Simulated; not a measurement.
# In: a two-dimensional strain map

This session takes In and sets out to strain the cell in the xy plane and along z independently.

This is In in the hcp structure; at room conditions it is tetragonal.

Method: DFT PBEsol, scalar-relativistic, plane waves, PAW.

### Step 1. Starting point

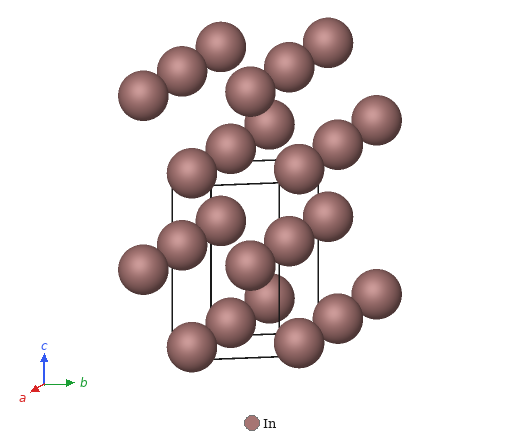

Start, viewed slightly off an axis; indium brown. 3×2×2 cells are drawn.

Structure file:

```xyz
2
Lattice="3.3355 0.0000 0.0000 -1.6677 2.8886 0.0000 0.0000 0.0000 5.5091" Properties=species:S:1:pos:R:3 pbc="T T T"
In    0.0000    1.9257    1.3773
In    1.6677    0.9629    4.1319
```

The structure comes from the Materials Project (structure only).

### Step 2. Quick check of gap, pressure and forces

File input.yaml:

```yaml
crystal:
  lattice:
    - [3.335484782, 0.0, 0.0]
    - [-1.667742391, 2.8886145552, 0.0]
    - [0.0, 0.0, 5.50914292]
  atoms:
    - { symbol: In, position: [0.33333333, 0.66666667, 0.25] }
    - { symbol: In, position: [0.66666667, 0.33333333, 0.75] }
basis:
  ecutwfc: 420
kpoints:
  mp_grid: { grid: [6, 6, 4] }
hamiltonian:
  xc: pbesol
scf:
  occupations: { method: gaussian, width: 0.1 }
output:
  forces: true
  stress: true
  eigenvalues: true
```

Log, cut to the lines that bear on the results:

```text
Warning: RAYON_NUM_THREADS=1 ignored (pool sized by the plan → 1); use --threads N
[...]
Pseudopotentials: kind: paw
Pseudopotential: In, paw, valence charge 13, recommended cutoff 420 eV (normal), In.paw
Functional definition: PBEsol
[...]
Crystal: 2 atoms, lattice volume = 53.080 Å³
Basis set: ecut = 420 eV, 1051 PW (Γ), exchange–correlation on 48×48×80 points (8 copies of the dense FFT grid, shifted against one another)
Bands: 17, of which v1, the nominal top of the filled ones, is band 13 counted from 1 (12 counted from 0)
Symmetry: 24 space group operations
Space group: P63/mmc (ITA 194), of the structure as read, at distance tolerance 3.8e-5 Å
k-points: 21 of 144
[...]
SCF iter   1: F=—  HF=-11050.833533 eV  |F-HF|=—  |Δ(HF+E_count)|=         —  Δρ=2.92e-3  dr2=4.97e-3  ethr=1.77e-3  ⟨swp⟩=5.7  Hψ=1758  notcnv=0
[...]
SCF iter   6: F=-11050.828884 eV  HF=-11050.828884 eV  |F-HF|=3.64e-12  |Δ(HF+E_count)|=   3.93e-9  Δρ=2.37e-7  dr2=1.92e-11  ethr=3.26e-11  ⟨swp⟩=3.0  Hψ=1266  notcnv=0
[...]
SCF converged after 6 iterations
Free energy (F): -11050.828884 eV
[...]
E sigma→0 (E₀):  -11050.826884 eV
Entropy (-TS):   -0.004001 eV (-2.000 meV/atom)
Fermi energy:    9.760814 eV
[...]
--- Forces (eV/Å), atoms counted from 1 ---
  atom   1  In    -0.00000000    -0.00000000     0.00000000
  atom   2  In     0.00000000     0.00000000     0.00000000
[...]
--- Stress (GPa, compression-positive) ---
       -1.875951       0.000000       0.000000
        0.000000      -1.875951       0.000000
        0.000000       0.000000      -1.226356
  P = ⅓ Tr σ = -1.6594 GPa (-16.594 kbar)
--- Band table (eV; the first three rows and the last of 21) ---
  k-point 0: bands = ["-4.7265", "-4.6713", "-4.6289", "-4.6289", "-4.6021", "-4.6021", "-4.5414", "-4.5414", "-4.3615", "-4.3615", "0.4207", "5.4364", "6.5138", "18.2496", "18.2496", "20.0649", "20.0649"]
[...]
```

Run time: 0.96 s. Hardware: 1 thread of an Arm CPU, shared host; peak memory 0.29 GiB.

The cell is taken as given, not relaxed at this level.

### Step 3. The undisturbed cell

File input.yaml:

```yaml
crystal:
  lattice:
    - [3.335484782, 0.0, 0.0]
    - [-1.667742391, 2.8886145552, 0.0]
    - [0.0, 0.0, 5.50914292]
  atoms:
    - { symbol: In, position: [0.3333333333, 0.6666666667, 0.25] }
    - { symbol: In, position: [0.6666666667, 0.3333333333, 0.75] }
basis:
  ecutwfc: 420
kpoints:
  mp_grid: { grid: [18, 18, 10] }
hamiltonian:
  xc: pbesol
scf:
  occupations: { method: gaussian, width: 0.15 }
output:
  forces: true
  stress: true
  eigenvalues: true
```

Log, cut to the lines that bear on the results:

```text
Warning: RAYON_NUM_THREADS=1 ignored (pool sized by the plan → 1); use --threads N
[...]
Pseudopotentials: kind: paw
Pseudopotential: In, paw, valence charge 13, recommended cutoff 420 eV (normal), In.paw
Functional definition: PBEsol
[...]
Crystal: 2 atoms, lattice volume = 53.080 Å³
Basis set: ecut = 420 eV, 1051 PW (Γ), exchange–correlation on 48×48×80 points (8 copies of the dense FFT grid, shifted against one another)
Bands: 17, of which v1, the nominal top of the filled ones, is band 13 counted from 1 (12 counted from 0)
Symmetry: 24 space group operations
Space group: P63/mmc (ITA 194), of the structure as read, at distance tolerance 3.8e-5 Å
k-points: 222 of 3240
[...]
SCF iter   1: F=—  HF=-11050.799039 eV  |F-HF|=—  |Δ(HF+E_count)|=         —  Δρ=3.05e-3  dr2=4.56e-3  ethr=1.77e-3  ⟨swp⟩=5.4  Hψ=17954  notcnv=0
[...]
SCF iter   6: F=-11050.794644 eV  HF=-11050.794644 eV  |F-HF|=1.10e-9  |Δ(HF+E_count)|=   3.79e-7  Δρ=3.48e-6  dr2=8.30e-9  ethr=3.85e-10  ⟨swp⟩=6.4  Hψ=18455  notcnv=0
[...]
SCF converged after 6 iterations
Free energy (F): -11050.794644 eV
[...]
E sigma→0 (E₀):  -11050.788493 eV
Entropy (-TS):   -0.012303 eV (-6.151 meV/atom)
Fermi energy:    9.910781 eV
[...]
--- Forces (eV/Å), atoms counted from 1 ---
  atom   1  In    -0.00000000    -0.00000000     0.00000000
  atom   2  In     0.00000000     0.00000000     0.00000000
[...]
--- Stress (GPa, compression-positive) ---
       -1.104417      -0.000000       0.000000
       -0.000000      -1.104417       0.000000
        0.000000       0.000000      -1.461591
  P = ⅓ Tr σ = -1.2235 GPa (-12.235 kbar)
--- Band table (eV; the first three rows and the last of 222) ---
  k-point 0: bands = ["-4.7126", "-4.6564", "-4.6222", "-4.6222", "-4.5953", "-4.5953", "-4.5277", "-4.5277", "-4.3478", "-4.3478", "0.4240", "5.4384", "6.5211", "18.2551", "18.2551", "20.0651", "20.0651"]
[...]
```

Run time: 7.3 s. Hardware: 1 thread of an Arm CPU, shared host; peak memory 0.42 GiB.

The reference gives a free energy of -11050.7946 eV, pressure -1.22 GPa, largest force 0.000 eV/Å and gap on the mesh none (metal).

### Step 4. Next: a two-dimensional strain map

The cell is strained by p along both x and y and by q along z, with fractional coordinates fixed.

### Step 5. p = -0.080, q = -0.080

Edit input.yaml of step 3 so:

```diff
@@ -2,5 +2,5 @@
   lattice:
-    - [3.335484782, 0.0, 0.0]
-    - [-1.667742391, 2.8886145552, 0.0]
-    - [0.0, 0.0, 5.50914292]
+    - [3.0686459995, 0.0, 0.0]
+    - [-1.5343229997, 2.6575253908, 0.0]
+    - [0.0, 0.0, 5.0684114864]
   atoms:
```

Log, cut to the lines that bear on the results:

```text
Warning: RAYON_NUM_THREADS=1 ignored (pool sized by the plan → 1); use --threads N
[...]
Pseudopotentials: kind: paw
Pseudopotential: In, paw, valence charge 13, recommended cutoff 420 eV (normal), In.paw
Functional definition: PBEsol
[...]
Crystal: 2 atoms, lattice volume = 41.333 Å³
Basis set: ecut = 420 eV, 785 PW (Γ), exchange–correlation on 48×48×72 points (8 copies of the dense FFT grid, shifted against one another)
Bands: 17, of which v1, the nominal top of the filled ones, is band 13 counted from 1 (12 counted from 0)
Symmetry: 24 space group operations
Space group: P63/mmc (ITA 194), of the structure as read, at distance tolerance 3.5e-5 Å
k-points: 222 of 3240
[...]
SCF iter   1: F=—  HF=-11050.384467 eV  |F-HF|=—  |Δ(HF+E_count)|=         —  Δρ=4.45e-3  dr2=5.46e-3  ethr=1.77e-3  ⟨swp⟩=5.3  Hψ=17837  notcnv=0
[...]
SCF iter   7: F=-11050.380145 eV  HF=-11050.380145 eV  |F-HF|=2.44e-9  |Δ(HF+E_count)|=   1.52e-7  Δρ=3.87e-6  dr2=5.52e-9  ethr=3.85e-10  ⟨swp⟩=5.7  Hψ=18070  notcnv=0
[...]
SCF converged after 7 iterations
Free energy (F): -11050.380145 eV
[...]
E sigma→0 (E₀):  -11050.375030 eV
Entropy (-TS):   -0.010230 eV (-5.115 meV/atom)
Fermi energy:    13.906958 eV
[...]
--- Forces (eV/Å), atoms counted from 1 ---
  atom   1  In    -0.00000000     0.00000000    -0.00000000
  atom   2  In     0.00000000    -0.00000000     0.00000000
[...]
--- Stress (GPa, compression-positive) ---
       16.943745      -0.000000       0.000000
       -0.000000      16.943745       0.000000
        0.000000       0.000000      16.113730
  P = ⅓ Tr σ = 16.6671 GPa (166.671 kbar)
--- Band table (eV; the first three rows and the last of 222) ---
  k-point 0: bands = ["-1.3219", "-1.1276", "-1.0664", "-1.0664", "-1.0092", "-1.0092", "-0.8787", "-0.8787", "-0.5416", "-0.5416", "2.4202", "9.2285", "9.2451", "24.0841", "24.0841", "25.2615", "25.9223"]
[...]
```

It took 6.7 s on 1 thread of an Arm CPU, shared host; peak memory 0.4 GiB.

### Step 6. Point p = -0.080, q = 0.000

Edit input.yaml of step 5 so:

```diff
@@ -4,3 +4,3 @@
     - [-1.5343229997, 2.6575253908, 0.0]
-    - [0.0, 0.0, 5.0684114864]
+    - [0.0, 0.0, 5.50914292]
   atoms:
```

Log, cut to the lines that bear on the results:

```text
[...]
SCF converged after 7 iterations
Free energy (F): -11050.625185 eV
[...]
E sigma→0 (E₀):  -11050.620577 eV
Entropy (-TS):   -0.009214 eV (-4.607 meV/atom)
Fermi energy:    12.453233 eV
[...]
--- Forces (eV/Å), atoms counted from 1 ---
  atom   1  In     0.00000000    -0.00000000     0.00000000
  atom   2  In    -0.00000000     0.00000000     0.00000000
[...]
--- Stress (GPa, compression-positive) ---
       10.170456      -0.000000       0.000000
       -0.000000      10.170456       0.000000
        0.000000       0.000000       5.647724
  P = ⅓ Tr σ = 8.6629 GPa (86.629 kbar)
--- Band table (eV; the first three rows and the last of 222) ---
  k-point 0: bands = ["-2.5563", "-2.4936", "-2.3754", "-2.3754", "-2.3439", "-2.3439", "-2.1132", "-2.1132", "-1.9266", "-1.9266", "1.6856", "6.8685", "7.9523", "21.6410", "23.2854", "23.2854", "24.2936"]
[...]
```

Run time: 7.3 s. Hardware: 1 thread of an Arm CPU, shared host; peak memory 0.4 GiB.

### Step 7. At p = -0.080, q = 0.080

Edit input.yaml of step 6 so:

```diff
@@ -4,3 +4,3 @@
     - [-1.5343229997, 2.6575253908, 0.0]
-    - [0.0, 0.0, 5.50914292]
+    - [0.0, 0.0, 5.9498743536]
   atoms:
```

Log, cut to the lines that bear on the results:

```text
[...]
SCF converged after 7 iterations
Free energy (F): -11050.669182 eV
[...]
E sigma→0 (E₀):  -11050.664219 eV
Entropy (-TS):   -0.009926 eV (-4.963 meV/atom)
Fermi energy:    11.210968 eV
[...]
--- Forces (eV/Å), atoms counted from 1 ---
  atom   1  In    -0.00000000     0.00000000     0.00000000
  atom   2  In     0.00000000    -0.00000000    -0.00000000
[...]
--- Stress (GPa, compression-positive) ---
        6.637839      -0.000000       0.000000
       -0.000000       6.637839       0.000000
        0.000000       0.000000      -0.713063
  P = ⅓ Tr σ = 4.1875 GPa (41.875 kbar)
--- Band table (eV; the first three rows and the last of 222) ---
  k-point 0: bands = ["-3.6727", "-3.6698", "-3.5274", "-3.5274", "-3.5104", "-3.5104", "-3.2231", "-3.2231", "-3.1221", "-3.1221", "1.0391", "4.9504", "6.9652", "18.1343", "21.8962", "22.5833", "22.5833"]
[...]
```

It took 7.6 s on 1 thread of an Arm CPU, shared host; peak memory 0.41 GiB.

### Step 8. p = 0.000, q = -0.080

Edit input.yaml of step 7 so:

```diff
@@ -2,5 +2,5 @@
   lattice:
-    - [3.0686459995, 0.0, 0.0]
-    - [-1.5343229997, 2.6575253908, 0.0]
-    - [0.0, 0.0, 5.9498743536]
+    - [3.335484782, 0.0, 0.0]
+    - [-1.667742391, 2.8886145552, 0.0]
+    - [0.0, 0.0, 5.0684114864]
   atoms:
```

Log, cut to the lines that bear on the results:

```text
Warning: RAYON_NUM_THREADS=1 ignored (pool sized by the plan → 1); use --threads N
[...]
Pseudopotentials: kind: paw
Pseudopotential: In, paw, valence charge 13, recommended cutoff 420 eV (normal), In.paw
Functional definition: PBEsol
[...]
Crystal: 2 atoms, lattice volume = 48.834 Å³
Basis set: ecut = 420 eV, 953 PW (Γ), exchange–correlation on 48×48×72 points (8 copies of the dense FFT grid, shifted against one another)
Bands: 17, of which v1, the nominal top of the filled ones, is band 13 counted from 1 (12 counted from 0)
Symmetry: 24 space group operations
Space group: P63/mmc (ITA 194), of the structure as read, at distance tolerance 3.7e-5 Å
k-points: 222 of 3240
[...]
SCF iter   1: F=—  HF=-11050.770289 eV  |F-HF|=—  |Δ(HF+E_count)|=         —  Δρ=3.52e-3  dr2=5.30e-3  ethr=1.77e-3  ⟨swp⟩=5.4  Hψ=18215  notcnv=0
[...]
SCF iter   6: F=-11050.765629 eV  HF=-11050.765629 eV  |F-HF|=7.60e-9  |Δ(HF+E_count)|=   2.18e-7  Δρ=4.10e-6  dr2=7.11e-9  ethr=3.85e-10  ⟨swp⟩=5.6  Hψ=17868  notcnv=0
[...]
SCF converged after 6 iterations
Free energy (F): -11050.765629 eV
[...]
E sigma→0 (E₀):  -11050.760509 eV
Entropy (-TS):   -0.010241 eV (-5.120 meV/atom)
Fermi energy:    11.102526 eV
[...]
--- Forces (eV/Å), atoms counted from 1 ---
  atom   1  In    -0.00000000     0.00000000     0.00000000
  atom   2  In    -0.00000000    -0.00000000     0.00000000
[...]
--- Stress (GPa, compression-positive) ---
        2.197993       0.000000       0.000000
        0.000000       2.197993       0.000000
        0.000000       0.000000       4.080899
  P = ⅓ Tr σ = 2.8256 GPa (28.256 kbar)
--- Band table (eV; the first three rows and the last of 222) ---
  k-point 0: bands = ["-3.6512", "-3.5048", "-3.5048", "-3.4806", "-3.4703", "-3.4703", "-3.4587", "-3.4587", "-3.1593", "-3.1593", "1.0253", "7.5719", "7.6904", "18.9186", "18.9186", "21.0375", "21.0375"]
[...]
```

Run time: 6.9 s. Hardware: 1 thread of an Arm CPU, shared host; peak memory 0.41 GiB.

(Part 1 of 2 ends here.)
